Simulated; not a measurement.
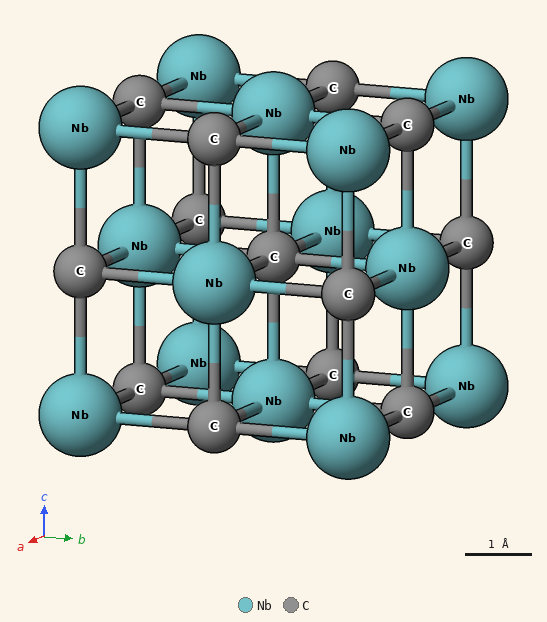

Fig. 1: The structure as given in the input (ball-and-stick view of the cell 4 times as large as that of the calculation, set on its symmetry axes, seen slightly off an axis).

## Single-point calculation, with input and output: NbC

System: NbC (Fm-3m, 2 atoms in the cell).
Method: DFT, PBE, plane waves, PAW, no spin polarisation.

The structure derives from an entry of the Crystallography Open Database.

### The input
```yaml
crystal:
  lattice:
    - [0.0, 2.2422440363, 2.2422440363]
    - [2.2422440363, 0.0, 2.2422440363]
    - [2.2422440363, 2.2422440363, 0.0]
  atoms:
    - { symbol: Nb, position: [0.0, 0.0, 0.0] }
    - { symbol: C, position: [0.5, 0.5, 0.5] }
basis:
  ecutwfc: 420
kpoints:
  mp_grid: { grid: [6, 6, 6] }
  band_path:
    path:
      - [[0.0, 0.0, 0.0], [0.5, 0.0, 0.5], [0.625, 0.25, 0.625]]
      - [[0.375, 0.375, 0.75], [0.0, 0.0, 0.0], [0.5, 0.5, 0.5], [0.5, 0.25, 0.75], [0.5, 0.0, 0.5]]
    npoints: 14
hamiltonian:
  xc: pbe
scf:
  occupations: { method: fermi_dirac, width: 0.15 }
  n_extra_bands: 6
output:
  forces: true
  stress: true
  eigenvalues: true
  populations: true
  dos: { projected: true, de: 0.02, nscf_kmesh: { grid: [9, 9, 9] } }
  bader: true
  write_density: true
  write_potential: true
  elf: true
  volumetric_format: npy
```

Run on 1 thread of Intel Xeon (Granite Rapids), 192 GiB of memory available, shared host.

Launched with:
```bash
dft run input.yaml --threads 1 --pin off --max-ram 2560MiB --backend cpu --events-out ev --progress --plain --runs-dir out
```

### Output
```
scf.n_extra_bands = 6 over 9 filled bands (N_el = 17.0): the run solves 15 bands
Engine: dft, x86_64-unknown-linux-gnu
Pseudopotentials: kind: paw
Pseudopotential: Nb, paw, valence charge 13, recommended cutoff 420 eV (normal), Nb.paw
Pseudopotential: C, paw, valence charge 4, recommended cutoff 420 eV (normal), C.paw
Functional definition: PBE
  parameter kappa = 0.804
  parameter beta = 0.06672455060314922
  exchange = pbe_x(kappa = kappa, mu = beta*pi^2/3)
  correlation = pbe_c(beta = beta)
Crystal: 2 atoms, lattice volume = 22.546 Å³
Basis set: ecut = 420 eV, 459 PW (Γ), exchange–correlation on 48×48×48 points (8 copies of the dense FFT grid, shifted against one another)
Bands: 15, of which v1, the nominal top of the filled ones, is band 9 counted from 1 (8 counted from 0)
Symmetry: 48 space group operations
Space group: Fm-3m (ITA 225), of the structure as read, at distance tolerance 2.8e-5 Å
k-points: 16 of 216
Non-local potential: Nb, projectors of the file, l = 0: 3, l = 1: 2, l = 2: 2, l = 3: 1
Non-local potential: C, projectors of the file, l = 0: 2, l = 1: 2, l = 2: 1
PAW form: soft (Blöchl's): semilocal exchange-correlation on the pseudo side does not see the compensation charge
PAW one-centre angular grid: Nb, 590 points (default); XC on 64 Gauss nodes
PAW one-centre angular grid: C, 110 points (default); XC on 64 Gauss nodes
Initial density: superposition of atomic densities (neutral atoms: chi_scale 0, normalization atom), corrected by the library's trained network
Initial wavefunctions: pseudopotential atomic-orbital guess
Functional: x = pbe(κ = 0.804, μ = 0.2195149727645171), c = pbe(β = 0.06672455060314922)
SCF iter   1: F=—  HF=-4804.362650 eV  |F-HF|=—  |Δ(HF+E_count)|=         —  Δρ=3.24e-3  dr2=2.31e-3  ethr=1.77e-3  ⟨swp⟩=5.1  Hψ=1261  notcnv=0
preconditioner: auto → none  [metal: Δε(μ)=0.272 eV  Ē_g=11.652 eV  σ=0.150 eV  W_gap=0.40  n_scr=8 (ndim 8)  ℏωp=23.5 eV  f_vac=0.000  D(μ)=0.67/eV (n_scr^D=0)  sad-step TF]
SCF iter   2: F=—  HF=-4804.362265 eV  |F-HF|=—  |Δ(HF+E_count)|=   3.85e-4  Δρ=2.28e-3  dr2=1.30e-3  ethr=1.36e-5  ⟨swp⟩=1.2  Hψ=378  notcnv=0
SCF iter   3: F=—  HF=-4804.362086 eV  |F-HF|=—  |Δ(HF+E_count)|=   1.80e-4  Δρ=3.30e-4  dr2=1.79e-5  ethr=7.66e-6  ⟨swp⟩=1.8  Hψ=277  notcnv=0
SCF iter   4: F=—  HF=-4804.362079 eV  |F-HF|=—  |Δ(HF+E_count)|=   6.69e-6  Δρ=7.53e-5  dr2=6.77e-7  ethr=1.05e-7  ⟨swp⟩=2.1  Hψ=391  notcnv=0
iter 5 did not close the SCF: its close was put off for the readings that it lacked (scf_convergence_deferred on its scf_iter line)
SCF iter   5: F=-4804.362079 eV  HF=-4804.362079 eV  |F-HF|=1.65e-8  |Δ(HF+E_count)|=   4.75e-8  Δρ=2.03e-5  dr2=5.52e-8  ethr=3.98e-9  ⟨swp⟩=3.0  Hψ=393  notcnv=0
SCF iter   6: F=-4804.362079 eV  HF=-4804.362079 eV  |F-HF|=3.91e-11  |Δ(HF+E_count)|=   2.02e-9  Δρ=1.03e-6  dr2=1.30e-10  ethr=3.25e-10  ⟨swp⟩=4.9  Hψ=1180  notcnv=0
SCF 1 converged in 6 iterations: F = -4804.362079 eV  dr2 = 1.30e-10
  greatest PAW one-centre occupation: 0.998 electrons in one spin orbital (limit 2), on the Nb atom at site 0 (counted from 0), in its partial waves of l = 0
```

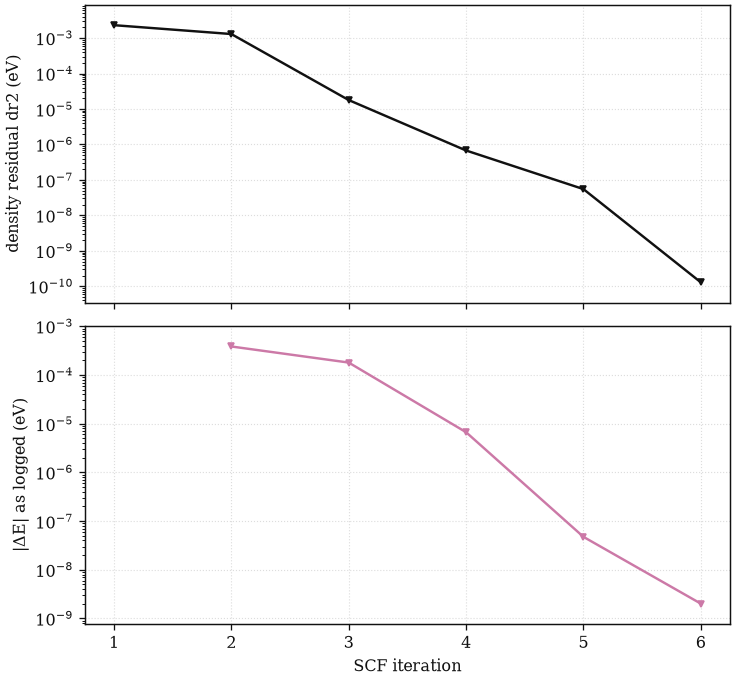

Fig. 2: Convergence of the self-consistent field: density residual dr2 and size of the energy change against the SCF iteration. The residual falls at every step.

```
NSCF: frozen V_eff on 86 k-points
NSCF: frozen V_eff on 35 k-points
SCF converged after 6 iterations
Free energy (F): -4804.362079 eV
Harris-Foulkes:  -4804.362079 eV  (|F-HF|=3.91e-11)
Internal energy: -4804.313656 eV  (E = F + TS)
E sigma→0 (E₀):  -4804.337867 eV
Entropy (-TS):   -0.048423 eV (-24.212 meV/atom)
Fermi energy:    18.588228 eV
--- Per-component energies (eV) ---
  E_band       = -36.150785
  E_kinetic    = 483.892322
  E_local      = -706.985472  (includes V_loc(G=0)·N_el)
  E_nonlocal   = 143.821529
  E_hartree    = 214.981458
  E_xc         = -224.987213
  E_vxc        = -274.415852  (∫ρ·V_xc dr)
  E_paw        = -3171.302047  (= ΣΔE_a)
  E_vpaw       = -112.426513  (= ΣTr[D̂ρ^β])
  E_aug_tail   = 0.000018  (compensation charges beyond the density's cutoff)
  E_ewald      = -1543.734249
  E_smearing   = -0.048423  (= −TS)
  E_closure    = 0.000000  (closes the sum)
  Σ components = -4804.362079   (vs F -4804.362079, Δ=0.00e0)
--- Forces (eV/Å), atoms counted from 1 ---
  atom   1  Nb    -0.00000000     0.00000000     0.00000000
  atom   2  C      0.00000000    -0.00000000     0.00000000
  max |Σ_I F_I| component: 7.49e-30 eV/Å
--- Stress (GPa, compression-positive) ---
        0.001048       0.000000      -0.000000
        0.000000       0.001048       0.000000
       -0.000000       0.000000       0.001048
  P = ⅓ Tr σ = 0.0010 GPa (0.010 kbar)
--- Band table (eV; the first three rows and the last of 16) ---
  k-point 0: bands = ["-37.1418", "-12.8718", "-12.8718", "-12.8718", "5.1951", "17.3043", "17.3043", "17.3043", "18.3523", "18.3523", "18.3523", "18.9439", "18.9439", "26.0862", "28.5407"]
  k-point 1: bands = ["-37.1163", "-13.0853", "-12.8919", "-12.8919", "5.8587", "15.2927", "15.7747", "15.7747", "18.1292", "18.1292", "19.2300", "22.0324", "22.0324", "27.1336", "29.9848"]
  k-point 2: bands = ["-37.0649", "-13.4915", "-12.9316", "-12.9316", "7.4704", "12.6847", "14.0915", "14.0915", "19.6529", "19.6529", "20.4435", "25.5174", "25.5174", "26.7873", "32.1218"]
  k-point 15: bands = ["-37.0049", "-13.4778", "-13.2606", "-13.1612", "7.0967", "14.2091", "14.4129", "14.6363", "18.8208", "21.1484", "21.7880", "22.8624", "24.4592", "30.6836", "30.6926"]
--- Löwdin populations: 2 sites ---
  site symbol       q [e]
     0     Nb     12.3130
     1      C      4.6407
  spilling = 0.002722 (of n_electrons = 17.000000)
--- Bader charges: 2 sites ---
  site symbol  charge [e]  shift [e]
     0     Nb      1.7446     0.0015
     1      C     -1.7446     0.0015
  estimated error of the sums over rays = 7.2e-4 e
```

### Summary

| quantity | value |
| --- | --- |
| outcome | converged |
| space group (tolerance 0.01 Å) | Fm-3m (225) |
| electrons treated | 17 |
| free energy | −4804.3621 eV |
| Fermi energy | 18.588 eV |
| gap on the k-point mesh | none (metallic) |
| pressure | 0.00 GPa |
| largest force (length of the vector) | under 0.001 eV/Å |
| wall time | 11 s |
| peak memory | 0.35 GiB |

### Remarks

These settings are looser than, or depart from, a standard set-up, so the numbers are not reference values for this system. Results for this metal are sensitive to the k-point mesh.
